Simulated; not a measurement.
# CsH: Seebeck coefficient of holes and electrons

CsH, cubic, space group Pm3̄m (No. 221), with a = 3.639 Å. Bands from the unnamed code (LDA, 18 × 18 × 18 k-points) were interpolated to a fine mesh. The Boltzmann equation is solved for rigid bands with a constant relaxation time τ.

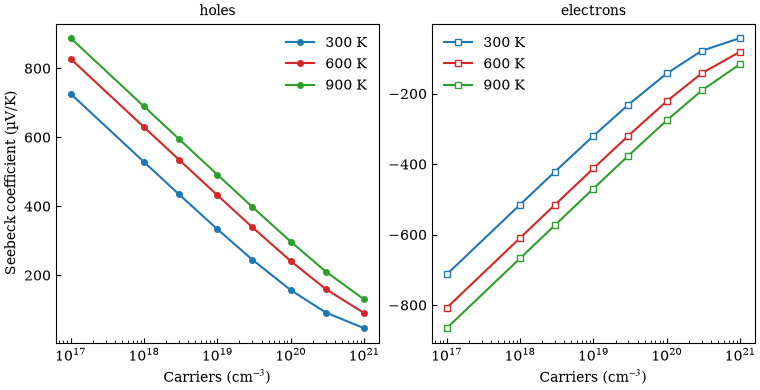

## Exercises

1. Which carriers give the larger |S| at 300 K and 10²⁰ cm⁻³?
2. What is S of holes at 10¹⁹ cm⁻³ and 300 K?
3. What does heating to 900 K do to it?
4. Why does |S| fall with doping?

## Answers

1. Holes: 156 µV/K against 143 µV/K.
2. About 333 µV/K.
3. |S| rises to 491 µV/K.
4. More carriers bring the Fermi level closer to the band of the holes or into it, so that each carries less energy relative to the Fermi level.

Whether CsH takes this structure at room conditions isn't tested here.

Values given without a source come from calculations.

Wall times in the study that this comes from, which may hold more runs than are used here (unnamed code, LDA, CsH, 2 atoms, cutoff 420 eV), all on 2 threads of Arm Neoverse V1, shared host:

| run | k-mesh | dense mesh | runs | wall time |
| --- | --- | --- | --- | --- |
| SCF | 6×6×6 | – | 1 | 0.64 s |
| cell relaxation | 8×8×8 | – | 3 | 1.8 to 4.6 s each |
| SCF, dense-mesh levels and bands, from a saved state | 8×8×8 | 18×18×18 | 1 | 3.9 s |
| SCF and states at listed k-points, from a saved state | 8×8×8 | – | 1 | 4.2 s |
